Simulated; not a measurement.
# Ni_Cs in Cs2S (Pnma), charge 0, part 2 of 2

Wanted: the geometry of Ni_Cs at charge 0 in Cs2S (Pnma), and the states that it brings. We take a cell of 96 host atoms with 1 Cs taken out and 1 Ni put in.

Plane-wave PAW DFT, LDA+U (3 eV); relaxation and single points of a defect supercell.

So far: Starting point; Relaxing the atoms, LDA+U (3 eV).

## Step 2: Relaxing the atoms, LDA+U (3 eV) (continued)

Level of this step: plane-wave PAW DFT, LDA+U; relaxation of all atoms of a defect supercell.

Step by step:

```tsv
step	energy less that of the first step (eV)	largest force component (eV/Å)
1	0.0000	0.4988
2	-0.5898	0.7510
3	-0.9560	1.0273
4	-1.3766	1.2107
5	-1.8467	1.1868
6	-2.3038	0.8385
7	-2.6615	0.4869
8	-2.8746	0.3562
9	-3.0273	0.4065
10	-3.1693	0.3902
11	-3.2928	0.1363
12	-3.3698	0.0601
13	-3.3661	0.0745
14	-3.3778	0.0608
15	-3.3787	0.0054
16	-3.3787	0.0055
```

Relaxation step 13 was tried and not accepted.

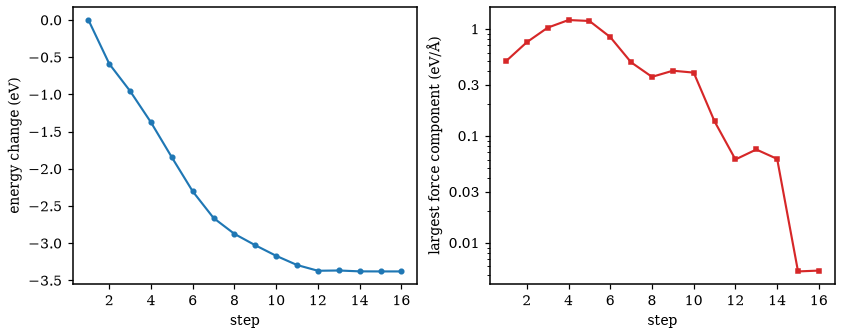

Energy and largest force along the relaxation.

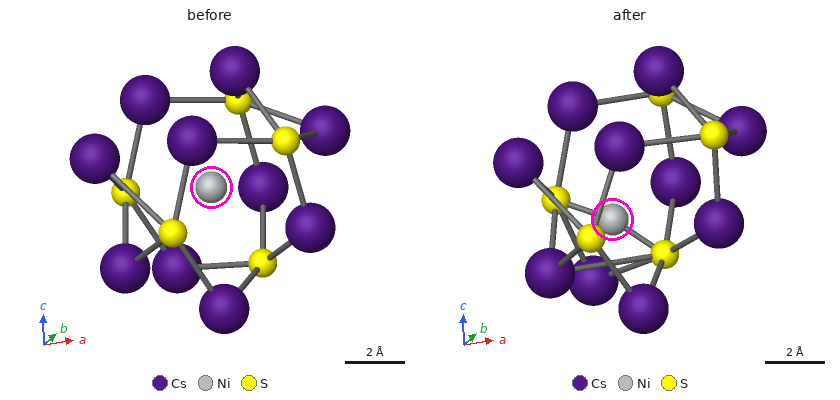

Before and after: the atoms that start within 5 Å of the centre. Ni4, which moves most, is ringed if it is among them.

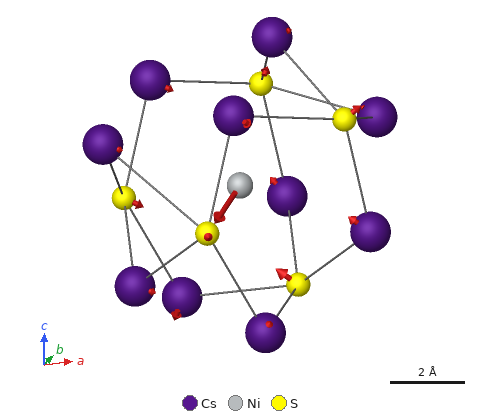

Displacements in the relaxation from the typed sites near the centre, scaled, the mean shift taken out; the longest in the cell stands for 1.73 Å.

The atoms that moved most (Å, from the sites as typed, ahead of the random displacement, the mean shift of all atoms taken out):

```tsv
atom	dx	dy	dz	length
Ni4	-0.313	1.064	-1.325	1.728
S67	-0.545	0.136	0.421	0.702
Cs2	-0.033	0.212	-0.414	0.466
S17	0.354	-0.179	-0.185	0.438
S69	0.303	-0.134	0.283	0.435
Cs61	-0.333	0.084	0.250	0.425
Cs10	0.334	0.099	-0.198	0.401
Cs64	-0.386	-0.011	0.061	0.391
```

The largest force component ends at 0.0055 eV/Å, within the tolerance of 0.01 eV/Å. The energy fell by 3.38 eV, counted from the randomly displaced start.

Neighbours of Ni4 at the end:

```tsv
atom	distance (Å)
S67	2.126
S17	2.132
Cs2	3.161
Cs16	3.214
Cs14	3.289
Cs9	4.077
Cs49	4.362
S18	4.481
Cs61	4.482
Cs3	4.503
```

## Step 3: Single point

This run also reports how far each state near the gap is spread, and the spin density at the nuclei.

Input file q0_M1.point/input.yaml:

```yaml
crystal:
  checkpoint: "../q0_M1.relax_smeared.run"
  host: checkpoint
basis:
  ecutwfc: 420
  xc_grid: 2
hamiltonian:
  xc: lda
  hubbard: { sites: [{ species: Ni, l: d, u_eff: 3.0 }] }
kpoints:
  mp_grid: { grid: [1, 1, 1] }
magnetization:
  spin_polarized: true
  initial_magnetization: 1
  spin_locking: { lock_magnetization: hard }
scf:
  occupations: { method: fermi_dirac, width: 0.01 }
  max_iter: 100
output:
  forces: true
  eigenvalues: true
  charged_corrections:
    epsilon: [4.33, 4.3, 4.49]
    static_epsilon: [10.42, 9.76, 9.45]
    defect_position: [0.452226, 0.625, 0.337587]
  eigenstates: { localisation: true }
  populations: true
  efg: {}
  band_densities: [{ bands: [v1, v1] }, { bands: [c1, c1] }]
  write_density: true
  write_potential: true
  volumetric_format: npy
checkpoint:
  write: "../q0_M1.point.run"
  compress: false
  write_wavefunctions: false
  write_every: 100000
```

Command:

```
> dft run input.yaml --threads 4 --pin off --max-ram 15073MiB --backend cpu --events-out ev --progress --plain --runs-dir out
```

Numbers of over 12 decimals in the logs are rounded to 6 here.

Log:

```text
[...]
crystal.checkpoint: the structure is that of <dir>, a `relax` run, at its step 16: its result, under lda at a charge of 0 e; 96 atoms read, 1 with a starting moment; no density is read with it (checkpoint.read); crystal.structure_sha256 for this input is
[...]
Cs: output.efg is read without spin–orbit coupling, which moves field gradients at and beside such atoms by some per cent and up to a factor of two; PAW files take it under magnetization.noncollinear and magnetization.spin_orbit
[...]
Crystal: 96 atoms, lattice volume = 3456.919 Å³
Basis set: ecut = 420 eV, 67587 PW (Γ), exchange–correlation on 240×180×288 points (8 copies of the dense FFT grid, shifted against one another)
Bands: 485, of which v1, the nominal top of the filled ones, is band 389 counted from 1 (388 counted from 0)
Symmetry: 1 space group operations
[...]
k-points: 1
[...]
Starting moments: Σ|m| = 1 μB on 1 of 96 sites
[...]
SCF iter   1: F=—  HF=-380536.497932 eV  |F-HF|=—  |Δ(HF+E_count)|=         —  Δρ=7.23e-2 (↑7.23e-2 ↓5.89e-2)  dr2=1.01e3  dr2_m=1.45e0  M=1.000 μB ∫|m|=1.286 μB  β_m=0.30  ethr=3.10e-3  ⟨swp⟩=10.5  Hψ=4807  notcnv=0  defer=67
[...]
SCF iter  22: F=-380509.440697 eV  HF=-380509.440697 eV  |F-HF|=6.30e-8  |Δ(HF+E_count)|=   3.97e-7  Δρ=1.08e-6 (↑8.81e-7 ↓1.08e-6)  dr2=9.18e-8  dr2_m=4.73e-9  M=1.000 μB ∫|m|=1.181 μB  ethr=1.29e-11  ⟨swp⟩=7.5  Hψ=6814  notcnv=0
SCF 1 converged in 22 iterations: F = -380509.440697 eV  dr2 = 9.18e-8
[...]
SCF converged after 22 iterations
[...]
Magnetization: 1.0000 μB (389.0000 up, 388.0000 down)
Absolute magnetization: 1.1761 μB (∫|ρ↑−ρ↓|, with the PAW one-centre terms)
[...]
Per-site moments (μB) at R_I (Å): [(-9.763206675283696e-6, 1.390395), (0.000296535, 1.303885), (6.55629381311677e-6, 1.397197), [... 93 left out ...]
Free energy (F): -380509.440697 eV
[...]
Internal energy: -380509.440697 eV  (E = F + TS)
E sigma→0 (E₀):  -380509.440697 eV
Fermi energy:    6.559272 (↑ 6.800709, ↓ 6.559272) eV
[...]
--- Forces (eV/Å), atoms counted from 1 ---
  atom   1  Cs    -0.00084630     0.00102029     0.00001752
  atom   2  Cs     0.00193924    -0.00390774    -0.00131352
  [... 1 atom left out ...]
  atom   4  Ni    -0.00094260     0.00010937     0.00002324
  [... 4 atoms left out ...]
  atom   9  Cs     0.00062751    -0.00110363    -0.00219411
  atom  10  Cs     0.00145739     0.00054461    -0.00106949
  [... 3 atoms left out ...]
  atom  14  Cs    -0.00016410    -0.00113151    -0.00174804
  [... 1 atom left out ...]
  atom  16  Cs    -0.00067019    -0.00226549    -0.00194292
  atom  17  S      0.00187462    -0.00032310     0.00132438
  atom  18  S     -0.00028119     0.00097483     0.00115011
  [... 3 atoms left out ...]
  atom  22  S     -0.00062647     0.00018661     0.00313239
  [... 38 atoms left out ...]
  atom  61  Cs    -0.00021418    -0.00096787    -0.00065242
  [... 5 atoms left out ...]
  atom  67  S     -0.00451418     0.00538583     0.00271039
  [... 29 atoms left out ...]
  max |Σ_I F_I| component: 2.00e-5 eV/Å
--- PAW observables at the nuclei: V_zz in 10²¹ V/m², potentials from the cell's mean, atoms counted from 1 ---
  [... 6 lines on atoms farther from the defect left out ...]
  atom   4  Ni V_zz =   -18.372946   η = 0.7949   by run symmetry: allowed
            electrostatic potential = -3567.537494 V   contact ρ = 129696.786496 e/Å³   contact ρ_s (e/Å³): all electrons -1.034869, valence +1.276426
  [... 8 lines on atoms farther from the defect left out ...]
  atom   9  Cs V_zz =    -8.038961   η = 0.3818   by run symmetry: allowed
[...]
atom  10  Cs V_zz =    -6.367476   η = 0.7336   by run symmetry: allowed
[...]
atom  14  Cs V_zz =    -8.878336   η = 0.9905   by run symmetry: allowed
[...]
atom  16  Cs V_zz =    -8.417059   η = 0.8301   by run symmetry: allowed
[...]
atom  17  S  V_zz =    -3.863851   η = 0.8096   by run symmetry: allowed
[...]
atom  18  S  V_zz =    -0.667672   η = 0.5098   by run symmetry: allowed
[...]
atom  22  S  V_zz =    -1.125628   η = 0.5260   by run symmetry: allowed
[...]
atom  61  Cs V_zz =    +9.212556   η = 0.3386   by run symmetry: allowed
[...]
atom  67  S  V_zz =    -3.781050   η = 0.9610   by run symmetry: allowed
[...]
--- Band table (eV) ---
[...]
Occupation matrices written to <dir>
--- Löwdin populations: 96 sites ---
  site symbol       q [e]    m [muB]
     0     Cs      8.2249     0.0000
     1     Cs      8.2192    -0.0010
  [... 1 atom left out ...]
     3     Ni     17.6676     0.8282
  [... 4 atoms left out ...]
     8     Cs      8.2288    -0.0003
     9     Cs      8.2216    -0.0003
  [... 3 atoms left out ...]
    13     Cs      8.2320    -0.0022
  [... 1 atom left out ...]
    15     Cs      8.2310    -0.0021
    16      S      7.0421     0.0814
    17      S      7.2487    -0.0002
  [... 3 atoms left out ...]
    21      S      7.2514    -0.0002
  [... 38 atoms left out ...]
    60     Cs      8.2229     0.0013
  [... 5 atoms left out ...]
    66      S      7.0360     0.0904
  [... 29 atoms left out ...]
  spilling = 0.012676 (of n_electrons = 777.000000)
--- Band densities, each state counted as filled ---
  window                                       electrons  max residual (eV)  cut levels
  bands: [v1, v1]                    1.000000 + 1.000000             3.6e-4           0
  bands: [c1, c1]                    1.000000 + 1.000000             9.6e-5           0
```

Elapsed: 6.2 min, on 4 threads of Arm Neoverse V1, shared host; peak memory 7.9 GiB; 24 min of CPU time.

The column dr2 measures how far the density is from self-consistency, as an energy; F and HF (Harris–Foulkes) agree once it is small.

States next to the filling edge at the first k-point, on the run's own zero (eigenstates.tsv). The participation number counts the atoms that a state is spread over, of 96; bands count from 0.

```tsv
spin	band	energy (eV)	occupation	participation	largest share on	share
down	382	5.553	1.00	22.4	S22	0.13
down	383	5.559	1.00	13.3	S18	0.21
down	384	5.633	1.00	24.0	S18	0.11
down	385	5.670	1.00	32.1	S18	0.07
down	386	5.676	1.00	20.6	S18	0.14
down	387	5.885	1.00	4.0	Ni4	0.40
down	388	7.234	0.00	1.7	Ni4	0.75
down	389	7.921	0.00	84.6	Ni4	0.03
down	390	8.078	0.00	83.5	Cs54	0.02
down	391	8.536	0.00	45.7	Ni4	0.09
down	392	8.564	0.00	65.0	Cs50	0.04
up	383	5.550	1.00	17.2	S22	0.18
up	384	5.557	1.00	18.2	S18	0.15
up	385	5.623	1.00	23.8	S18	0.11
up	386	5.657	1.00	20.3	Ni4	0.12
up	387	5.668	1.00	32.5	S18	0.08
up	388	5.686	1.00	19.5	S18	0.14
up	389	7.914	0.00	83.7	Ni4	0.03
up	390	8.077	0.00	83.6	Cs54	0.02
up	391	8.524	0.00	39.5	Ni4	0.11
up	392	8.563	0.00	64.7	Cs50	0.04
up	393	8.615	0.00	61.4	Ni4	0.05
```

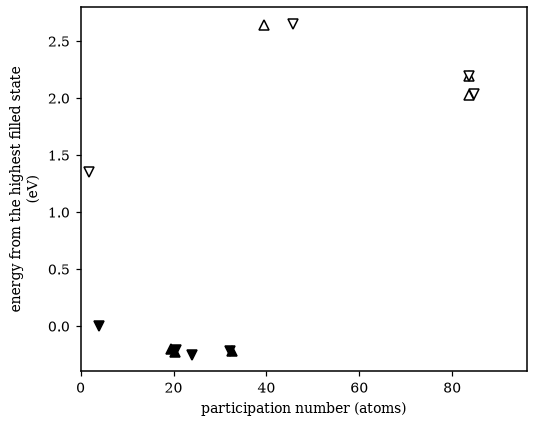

States next to the filling edge at the first k-point: energy against spread. Filled marks are occupied, open marks empty; triangles up and down are the spins.

Under LDA+U (3 eV) at the zone centre alone, the highest filled state is spin down, spread over 4 of 96 atoms, and the lowest empty one, 1.35 eV above it, is spin down, spread over 2 of 96 atoms.

Löwdin populations of the atoms near the centre, and their excess over far atoms of the same element, which can also hold differences between inequivalent host sites (the log counts sites from 0):

```tsv
atom	distance from the centre (Å)	electrons	excess
Ni4	1.73	17.668	-
S67	2.77	7.036	-0.216
S17	3.17	7.042	-0.209
Cs61	3.52	8.223	0.003
Cs10	3.61	8.222	0.001
Cs9	3.63	8.229	0.009
Cs14	3.76	8.232	0.012
S18	3.76	7.249	-0.003
```

The largest moments in the atoms' spheres: Ni4 0.81, S67 0.03, S17 0.03, Cs61 0.00, Cs16 0.00, Cs14 0.00 μB.

Isotropic hyperfine couplings from the contact spin densities (Fermi contact term with core polarisation, no dipolar part), the largest:

```tsv
atom	isotope	distance from the centre (Å)	contact spin density (e/Å³)	A (MHz)
Ni4	61Ni	1.73	-1.03	61.4
Cs61	133Cs	3.52	0.183	16.0
Cs2	133Cs	4.88	-0.175	-15.3
Cs16	133Cs	3.94	-0.161	-14.1
Cs14	133Cs	3.76	-0.142	-12.4
Cs15	133Cs	6.48	0.0549	4.8
Cs9	133Cs	3.63	0.0529	4.6
Cs7	133Cs	4.26	0.0242	2.1
Cs59	133Cs	5.99	0.0167	1.5
Cs3	133Cs	5.35	-0.0116	-1.0
```

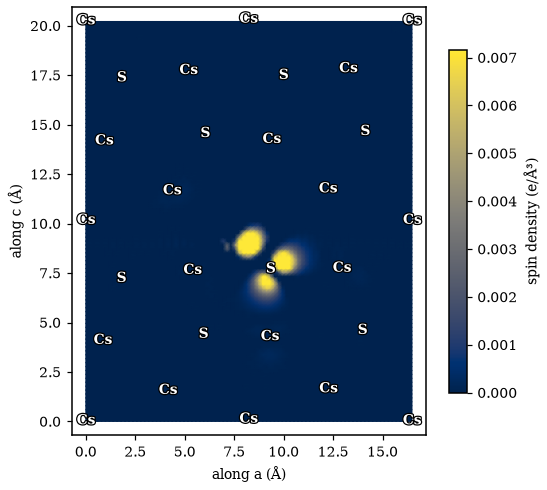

Spin density in the ac plane at fractional y = 0.625, through the centre, with atoms of Cs and S within 0.45 Å of it.

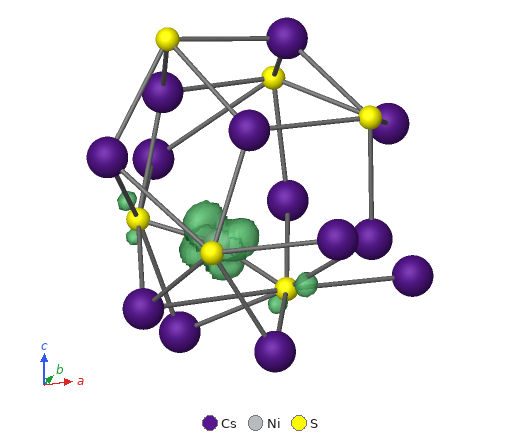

Surface of spin density = 0.033 e/Å³, which holds about 70 % of the integral of its size. Atoms within 5.5 Å of the centre are drawn.

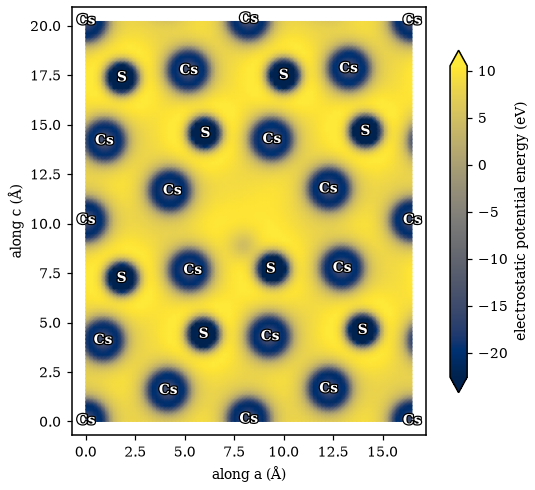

Electrostatic potential energy in the ac plane at fractional y = 0.625, through the centre, with atoms of Cs and S within 0.45 Å of it. With pseudopotentials it is smooth inside the atoms' cores, unlike the true potential.

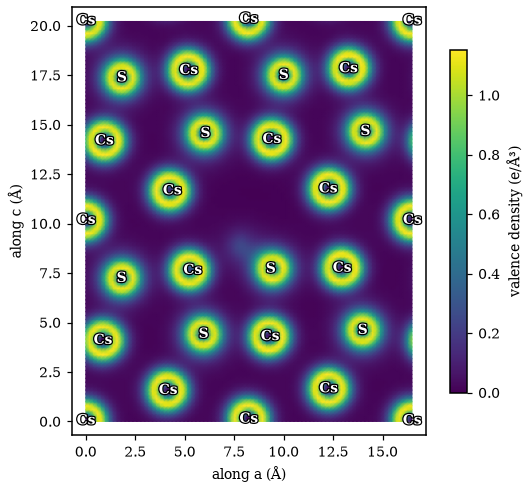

Valence density in the ac plane at fractional y = 0.625, through the centre, with atoms of Cs and S within 0.45 Å of it. It is the smooth field of the valence electrons, not physical close to the nuclei.

From the caveats of place-levels on the LDA+U (3 eV) run of this state at the zone centre alone, each cut to its opening words:

- charge 0 (1 μB): its only k-point is the zone centre, where a defect's energies can be off by tenths of an eV or more
- charge 0 (1 μB): flagged: stability check not made

## Step 4: Summary of results

| Quantity | Value |
| --- | --- |
| charge | 0 |
| total moment | 1.00 μB, locked in the input |
| energy gained in the first finished relaxation of this state as set up | 3.38 eV, from the randomly displaced start |
| largest displacement from the ideal sites | 1.73 Å |
| neighbours of Ni4 | S 2.13, S 2.13, Cs 3.16, Cs 3.21, Cs 3.29, Cs 4.08 Å |
| move of Ni4 off its site | 1.73 Å |
| highest filled state at the first k-point | spin down, spread over 4 of 96 atoms |
| lowest empty state at the first k-point | 1.35 eV above it, spin down, spread over 2 of 96 atoms |
| largest moment in an atom's sphere | 0.81 μB on Ni4 |
| largest contact hyperfine coupling | 61 MHz (61Ni, Ni4) |

At charge 0 the cell relaxes by 3.38 eV from its start (a figure that depends in part on that start) in its first finished relaxation; after the last one (LDA+U (3 eV)) atoms stand up to 1.73 Å from the ideal sites; at the first k-point the highest filled state is spread over 4 of 96 atoms and the lowest empty one lies 1.35 eV above it. place-levels (LDA+U) holds charge 0 at 1 μB. The energy fell by 3.379 eV from the randomly displaced start; against the sites as typed, Ni4 ends farthest off, by 1.73 Å, once the mean shift is taken out. Ni4 ends 1.73 Å from where it was put, so the defect's name tells the start alone. Limits: sampling at the zone centre alone can move energies of charged and open-shell states by tenths of an eV or more in cells of this size; the impurity's levels and spin depend on the U chosen (Ni d 3.0 eV); spin–orbit coupling, which can matter with heavy atoms, is left out.

[Logs are printed without paths, hosts, clocks, repeated set-up lines and the standing remarks that a program may print on its own settings, such as how far it seeks lower states.]

[Hosts, paths, dates, database ids (printed as entryN), source tags and the programs' standing remarks are cut or masked in the printed files.]

[A defect's name tells the site on which it was built; relaxed atoms can leave that site.]

[For some hosts the program warned that the k-mesh of the response run may be too coarse for force constants and the static dielectric constant; such warnings are not shown here.]
